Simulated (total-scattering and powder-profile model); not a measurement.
# Lines and peaks in the powder pattern of CrBr₂

CrBr₂ (space group C2/m, No. 12); a = 7.489 Å, b = 3.662 Å, c = 6.507 Å and β = 96.4° (computed by DFT). The scan is simulated, not measured: kinematic lines for Cu Kα₁ radiation, an instrument's peak width, crystallites of 200 nm and a microstrain of 0.02 %, a background and counting noise; each point is the mean of three steps.

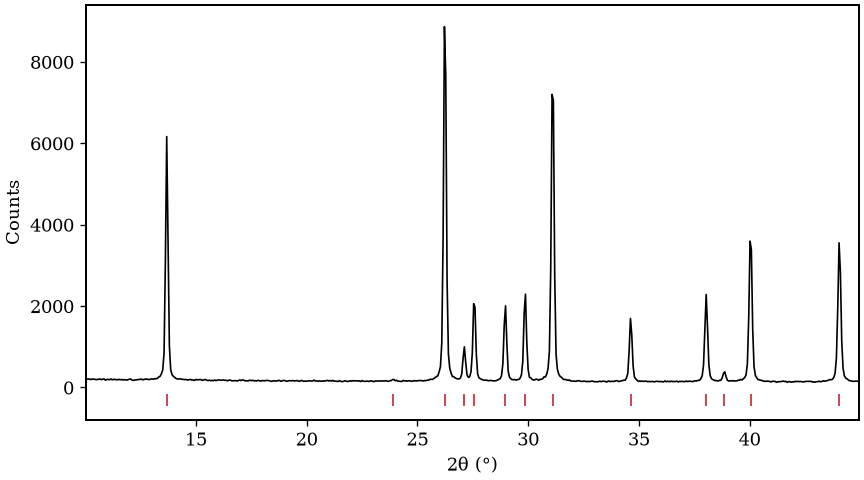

The ticks mark the lines that reach 0.4 % of the strongest; all 11 that reach 3 % of the strongest form maxima of their own. The highest peak, at 26.24°, is (201̄) with d = 3.393 Å.

Wall times in the study that this comes from, which may hold more runs than are used here (pymatgen, CrBr2), all on 1 thread of AMD EPYC 9R45 (Zen 5), shared host:

| run | runs | wall time |
| --- | --- | --- |
| X-ray powder pattern | 2 | 1.1 to 1.2 s each |
| neutron powder pattern | 1 | 1.2 s |
